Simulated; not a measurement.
# ThTi2O6 (C2/m): the host for defect calculations, part 2 of 3

Aim: the runs on the perfect crystal ThTi2O6 (C2/m) that a defect calculation needs first.

Plane-wave PAW DFT, PBEsol; single point of the host's primitive cell on a dense mesh (the session's first sound run).

So far: Starting point; Primitive cell on a dense mesh; Self-consistent run.

## Step 4: Defect free supercell relaxed from its symmetric sites

This cell, the one that will hold the defects, is built from the relaxed host. Its coarser k-points can move the atoms a little, so it is relaxed from the symmetric sites, as the reference for the test of stability.

This step: plane-wave PAW DFT, PBEsol; relaxation of the defect-free supercell from its symmetric sites.

pristine.symmetric/input.yaml

```yaml
crystal:
  lattice:
    - [-3.4569577434, 3.8088811745, 6.1023713291]
    - [6.3953644916, 0.0, 6.0655011847]
    - [9.852322235, 3.8088811745, -0.0368701444]
  atoms:
    - { symbol: Th, position: [0.0, 0.0, 0.0] }
    - { symbol: Th, position: [0.0, 0.0, 0.5] }
    - { symbol: Th, position: [0.5, 0.5, 0.0] }
    - { symbol: Th, position: [0.5, 0.5, 0.5] }
    - { symbol: Ti, position: [0.2149224271, 0.3917232648, 0.2850775729] }
    - { symbol: Ti, position: [0.2149224271, 0.3917232648, 0.7850775729] }
    - { symbol: Ti, position: [0.7149224271, 0.8917232648, 0.2850775729] }
    - { symbol: Ti, position: [0.7149224271, 0.8917232648, 0.7850775729] }
    - { symbol: Ti, position: [0.2850775729, 0.1082767352, 0.2149224271] }
    - { symbol: Ti, position: [0.2850775729, 0.1082767352, 0.7149224271] }
    - { symbol: Ti, position: [0.7850775729, 0.6082767352, 0.2149224271] }
    - { symbol: Ti, position: [0.7850775729, 0.6082767352, 0.7149224271] }
    - { symbol: O, position: [0.4368966243, 0.1607859245, 0.0631033757] }
    - { symbol: O, position: [0.4368966243, 0.1607859245, 0.5631033757] }
    - { symbol: O, position: [0.9368966243, 0.6607859245, 0.0631033757] }
    - { symbol: O, position: [0.9368966243, 0.6607859245, 0.5631033757] }
    - { symbol: O, position: [0.0631033757, 0.3392140755, 0.4368966243] }
    - { symbol: O, position: [0.0631033757, 0.3392140755, 0.9368966243] }
    - { symbol: O, position: [0.5631033757, 0.8392140755, 0.4368966243] }
    - { symbol: O, position: [0.5631033757, 0.8392140755, 0.9368966243] }
    - { symbol: O, position: [0.2743470739, 0.6194350092, 0.2256529261] }
    - { symbol: O, position: [0.2743470739, 0.6194350092, 0.7256529261] }
    - { symbol: O, position: [0.7743470739, 0.1194350092, 0.2256529261] }
    - { symbol: O, position: [0.7743470739, 0.1194350092, 0.7256529261] }
    - { symbol: O, position: [0.1678648257, 0.143090055, 0.3321351743] }
    - { symbol: O, position: [0.1678648257, 0.143090055, 0.8321351743] }
    - { symbol: O, position: [0.6678648257, 0.643090055, 0.3321351743] }
    - { symbol: O, position: [0.6678648257, 0.643090055, 0.8321351743] }
    - { symbol: O, position: [0.3321351743, 0.356909945, 0.1678648257] }
    - { symbol: O, position: [0.3321351743, 0.356909945, 0.6678648257] }
    - { symbol: O, position: [0.8321351743, 0.856909945, 0.1678648257] }
    - { symbol: O, position: [0.8321351743, 0.856909945, 0.6678648257] }
    - { symbol: O, position: [0.2256529261, 0.8805649908, 0.2743470739] }
    - { symbol: O, position: [0.2256529261, 0.8805649908, 0.7743470739] }
    - { symbol: O, position: [0.7256529261, 0.3805649908, 0.2743470739] }
    - { symbol: O, position: [0.7256529261, 0.3805649908, 0.7743470739] }
basis:
  ecutwfc: 420
  xc_grid: 2
hamiltonian:
  xc: pbesol
kpoints:
  mp_grid: { grid: [1, 1, 1] }
scf:
  occupations: { method: fermi_dirac, width: 0.01 }
  max_iter: 80
output:
  forces: true
relax:
  f_tol: 0.01
  max_steps: 60
  escape_saddle: false
checkpoint:
  write: "../pristine.symmetric.run"
  compress: false
  write_wavefunctions: false
  write_every: 100000
```

Launch:

```console
> dft run input.yaml --threads 4 --pin off --max-ram 7536MiB --backend cpu --events-out ev --progress --plain --runs-dir out
```

Numbers of over 12 decimals in the logs are rounded to 6 here.

Output:

```text
[... repeated set-up lines and file paths are left out, and long positions are rounded to six places ...]
[...]
Crystal: 36 atoms, lattice volume = 457.028 Å³
Basis set: ecut = 420 eV, 8965 PW (Γ), exchange–correlation on 108×120×144 points (8 copies of the dense FFT grid, shifted against one another)
Bands: 180, of which v1, the nominal top of the filled ones, is band 144 counted from 1 (143 counted from 0)
Symmetry: 16 space group operations
[...]
k-points: 1
[...]
SCF iter   1: F=—  HF=-85537.399076 eV  |F-HF|=—  |Δ(HF+E_count)|=         —  Δρ=1.80e-2  dr2=1.25e0  ethr=1.77e-3  ⟨swp⟩=6.0  Hψ=680  notcnv=0  defer=13
[...]
SCF iter   8: F=-85537.139960 eV  HF=-85537.139960 eV  |F-HF|=8.15e-8  |Δ(HF+E_count)|=   3.38e-6  Δρ=1.03e-5  dr2=6.41e-7  ethr=8.68e-10  ⟨swp⟩=4.0  Hψ=577  notcnv=0
SCF 1 converged in 8 iterations: F = -85537.139960 eV  dr2 = 6.41e-7
[...]
relax step   1: F+E_penalty+E_count = -85537.13995999 eV  Δ(F+E_penalty+E_count) = +0.000e0 eV  max|allowed force component| = 1.109e-1 eV/Å  Δτ_max = 0.0000 Å  (8 SCF iters, dr2 threshold 2.50e-6 eV, accepted)
[... the SCF cycles and remarks between the steps are left out from here to the last step ...]
relax step   2: F+E_penalty+E_count = -85537.15915614 eV  Δ(F+E_penalty+E_count) = -1.920e-2 eV  max|allowed force component| = 5.197e-2 eV/Å  Δτ_max = 0.0151 Å  (7 SCF iters, dr2 threshold 7.68e-7 eV, accepted)
relax step   3: F+E_penalty+E_count = -85537.16294668 eV  Δ(F+E_penalty+E_count) = -3.791e-3 eV  max|allowed force component| = 3.778e-2 eV/Å  Δτ_max = 0.0134 Å  (7 SCF iters, dr2 threshold 1.69e-7 eV, accepted)
relax step   4: F+E_penalty+E_count = -85537.16330740 eV  Δ(F+E_penalty+E_count) = -3.607e-4 eV  max|allowed force component| = 1.172e-2 eV/Å  Δτ_max = 0.0019 Å  (5 SCF iters, dr2 threshold 3.14e-7 eV, accepted)
relax step   5: F+E_penalty+E_count = -85537.16331077 eV  Δ(F+E_penalty+E_count) = -3.371e-6 eV  max|allowed force component| = 1.427e-2 eV/Å  Δτ_max = 0.0013 Å  (6 SCF iters, accepted)
SCF iter   1: F=—  HF=-85537.163230 eV  |F-HF|=—  |Δ(HF+E_count)|=         —  Δρ=6.65e-5  dr2=3.60e-5  ethr=1.25e-7  ⟨swp⟩=2.0  Hψ=314  notcnv=0  defer=32
[...]
SCF iter   5: F=-85537.163393 eV  HF=-85537.163393 eV  |F-HF|=6.17e-9  |Δ(HF+E_count)|=   4.87e-8  Δρ=2.14e-6  dr2=2.38e-8  ethr=3.47e-11  ⟨swp⟩=4.0  Hψ=569  notcnv=0
SCF 6 converged in 5 iterations: F = -85537.163393 eV  dr2 = 2.38e-8
relax step   6: F+E_penalty+E_count = -85537.16339280 eV  Δ(F+E_penalty+E_count) = -8.203e-5 eV  max|allowed force component| = 1.619e-3 eV/Å  Δτ_max = 0.0007 Å  (5 SCF iters, accepted)
SCF converged after 5 iterations
Free energy (F): -85537.163393 eV
[...]
Internal energy: -85537.163393 eV  (E = F + TS)
E sigma→0 (E₀):  -85537.163393 eV
Fermi energy:    10.134349 eV
[...]
--- Forces (eV/Å), atoms counted from 1 ---
  atom   1  Th    -0.00000000     0.00000000     0.00000000
  atom   2  Th     0.00000000    -0.00000000     0.00000000
  atom   3  Th    -0.00000000    -0.00000000     0.00000000
  atom   4  Th    -0.00000000    -0.00000000     0.00000000
  atom   5  Ti    -0.00031360     0.00000000     0.00079723
  atom   6  Ti    -0.00031360     0.00000000     0.00079723
  atom   7  Ti    -0.00031360     0.00000000     0.00079723
  atom   8  Ti    -0.00031360     0.00000000     0.00079723
  atom   9  Ti     0.00031360    -0.00000000    -0.00079723
  atom  10  Ti     0.00031360    -0.00000000    -0.00079723
  atom  11  Ti     0.00031360    -0.00000000    -0.00079723
  atom  12  Ti     0.00031360    -0.00000000    -0.00079723
  atom  13  O     -0.00114693     0.00000000     0.00033021
  atom  14  O     -0.00114693     0.00000000     0.00033021
  atom  15  O     -0.00114693     0.00000000     0.00033021
  atom  16  O     -0.00114693     0.00000000     0.00033021
  atom  17  O      0.00114693    -0.00000000    -0.00033021
  atom  18  O      0.00114693    -0.00000000    -0.00033021
  atom  19  O      0.00114693    -0.00000000    -0.00033021
  atom  20  O      0.00114693    -0.00000000    -0.00033021
  atom  21  O     -0.00095454     0.00000000     0.00019964
  atom  22  O     -0.00095454     0.00000000     0.00019964
  atom  23  O     -0.00095454     0.00000000     0.00019964
  atom  24  O     -0.00095454     0.00000000     0.00019964
  atom  25  O     -0.00161899     0.00000000     0.00024913
  atom  26  O     -0.00161899     0.00000000     0.00024913
  atom  27  O     -0.00161899     0.00000000     0.00024913
  atom  28  O     -0.00161899     0.00000000     0.00024913
  atom  29  O      0.00161899    -0.00000000    -0.00024913
  atom  30  O      0.00161899    -0.00000000    -0.00024913
  atom  31  O      0.00161899    -0.00000000    -0.00024913
  atom  32  O      0.00161899    -0.00000000    -0.00024913
  atom  33  O      0.00095454    -0.00000000    -0.00019964
  atom  34  O      0.00095454    -0.00000000    -0.00019964
  atom  35  O      0.00095454    -0.00000000    -0.00019964
  atom  36  O      0.00095454    -0.00000000    -0.00019964
  max |Σ_I F_I| component: 9.76e-19 eV/Å
--- Relaxed structure (6 steps of the walk, 6 accepted, 0 SCFs on fresh bases) ---
  F+E_penalty+E_count = -85537.16339280 eV   max|allowed force component| = 1.619e-3 eV/Å
  atoms:
    - { symbol: Th, position: [0, 0, 0] }
    - { symbol: Th, position: [-1.1275702593849246e-17, -4.90059381963448e-17, 0.500000] }
    - { symbol: Th, position: [0.5, 0.500000, -5.551115123125783e-17] }
    - { symbol: Th, position: [0.5, 0.500000, 0.500000] }
    - { symbol: Ti, position: [0.215590, 0.392776, 0.284410] }
    - { symbol: Ti, position: [0.215590, 0.392776, 0.784410] }
    - { symbol: Ti, position: [0.715590, 0.892776, 0.284410] }
    - { symbol: Ti, position: [0.715590, 0.892776, 0.784410] }
    - { symbol: Ti, position: [0.284410, 0.107224, 0.215590] }
    - { symbol: Ti, position: [0.284410, 0.107224, 0.715590] }
    - { symbol: Ti, position: [0.784410, 0.607224, 0.215590] }
    - { symbol: Ti, position: [0.784410, 0.607224, 0.715590] }
    - { symbol: O, position: [0.437352, 0.164122, 0.062648] }
    - { symbol: O, position: [0.437352, 0.164122, 0.562648] }
    - { symbol: O, position: [0.937352, 0.664122, 0.062648] }
    - { symbol: O, position: [0.937352, 0.664122, 0.562648] }
    - { symbol: O, position: [0.062648, 0.335878, 0.437352] }
    - { symbol: O, position: [0.062648, 0.335878, 0.937352] }
    - { symbol: O, position: [0.562648, 0.835878, 0.437352] }
    - { symbol: O, position: [0.562648, 0.835878, 0.937352] }
    - { symbol: O, position: [0.275819, 0.620020, 0.224181] }
    - { symbol: O, position: [0.275819, 0.620020, 0.724181] }
    - { symbol: O, position: [0.775819, 0.120020, 0.224181] }
    - { symbol: O, position: [0.775819, 0.120020, 0.724181] }
    - { symbol: O, position: [0.167758, 0.144142, 0.332242] }
    - { symbol: O, position: [0.167758, 0.144142, 0.832242] }
    - { symbol: O, position: [0.667758, 0.644142, 0.332242] }
    - { symbol: O, position: [0.667758, 0.644142, 0.832242] }
    - { symbol: O, position: [0.332242, 0.355858, 0.167758] }
    - { symbol: O, position: [0.332242, 0.355858, 0.667758] }
    - { symbol: O, position: [0.832242, 0.855858, 0.167758] }
    - { symbol: O, position: [0.832242, 0.855858, 0.667758] }
    - { symbol: O, position: [0.224181, 0.879980, 0.275819] }
    - { symbol: O, position: [0.224181, 0.879980, 0.775819] }
    - { symbol: O, position: [0.724181, 0.379980, 0.275819] }
    - { symbol: O, position: [0.724181, 0.379980, 0.775819] }
```

It took 11 s on 4 threads of Arm Neoverse V1, shared host; peak memory 0.69 GiB.

The steps of the relaxation:

| step | energy less that of the first step (eV) | largest force component (eV/Å) |
| --- | --- | --- |
| 1 | 0.0000 | 0.1109 |
| 2 | -0.0192 | 0.0520 |
| 3 | -0.0230 | 0.0378 |
| 4 | -0.0233 | 0.0117 |
| 5 | -0.0234 | 0.0143 |
| 6 | -0.0234 | 0.0016 |

The run keeps the 16 symmetry operations that it works with, so distortions that break them were not tested.

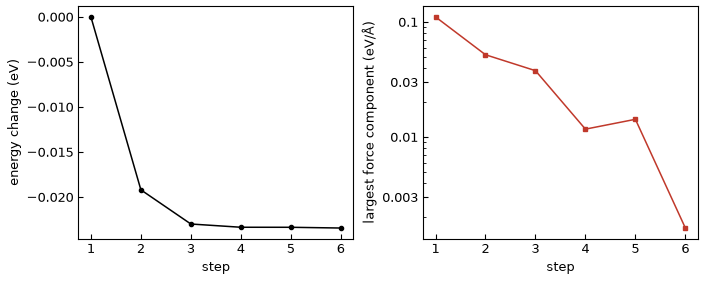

Energy and largest force along the relaxation.

The atoms that moved most (Å):

| atom | dx | dy | dz | length |
| --- | --- | --- | --- | --- |
| O20 | -0.015 | 0.000 | -0.023 | 0.028 |
| O19 | -0.015 | 0.000 | -0.023 | 0.028 |
| O16 | 0.015 | 0.000 | 0.023 | 0.028 |
| O17 | -0.015 | 0.000 | -0.023 | 0.028 |
| O18 | -0.015 | 0.000 | -0.023 | 0.028 |
| O13 | 0.015 | 0.000 | 0.023 | 0.028 |
| O14 | 0.015 | 0.000 | 0.023 | 0.028 |
| O15 | 0.015 | 0.000 | 0.023 | 0.028 |

Final coordinates:

```xyz
36
Lattice="-3.4570 3.8089 6.1024 6.3954 0.0000 6.0655 9.8523 3.8089 -0.0369" Properties=species:S:1:pos:R:3 pbc="T T T"
Th    0.0000    0.0000    0.0000
Th    4.9262    1.9044   -0.0184
Th    1.4692    1.9044    6.0839
Th    6.3954    3.8089    6.0655
Ti    4.5688    1.9044    3.6875
Ti    9.4949    3.8089    3.6691
Ti    6.0380    3.8089    9.7714
Ti   10.9641    5.7133    9.7530
Ti    1.8266    1.9044    2.3780
Ti    6.7528    3.8089    2.3596
Ti    3.2958    3.8089    8.4619
Ti    8.2220    5.7133    8.4435
O     0.1549    1.9044    3.6621
O     5.0811    3.8089    3.6436
O     1.6241    3.8089    9.7460
O     6.5503    5.7133    9.7276
O     6.2404    1.9044    2.4034
O    11.1666    3.8089    2.3850
O     7.7096    3.8089    8.4874
O    12.6358    5.7133    8.4689
O     5.2205    1.9044    5.4356
O    10.1466    3.8089    5.4172
O     0.2943    3.8089    5.4541
O     5.2205    5.7133    5.4356
O     3.6153    1.9044    1.8858
O     8.5414    3.8089    1.8673
O     5.0845    3.8089    7.9697
O    10.0106    5.7133    7.9513
O     2.7801    1.9044    4.1797
O     7.7063    3.8089    4.1613
O     4.2493    3.8089   10.2637
O     9.1755    5.7133   10.2452
O     7.5703    1.9044    6.6954
O    12.4964    3.8089    6.6769
O     2.6441    3.8089    6.7138
O     7.5703    5.7133    6.6954
```

The relaxation ends 0.7 meV an atom lower, with a largest force component of 0.0016 eV/Å.

[end of part 2 of 3]

[Logs are printed without paths, hosts, clocks, repeated set-up lines and the standing remarks that a program may print on its own settings, such as how far it seeks lower states.]

[Hosts, paths, dates, database ids (printed as entryN), source tags and the programs' standing remarks are cut or masked in the printed files.]

[Runs of the host that timed out are not shown.]

[For some hosts the program warned that the k-mesh of the response run may be too coarse for force constants and the static dielectric constant; such warnings are not always shown.]
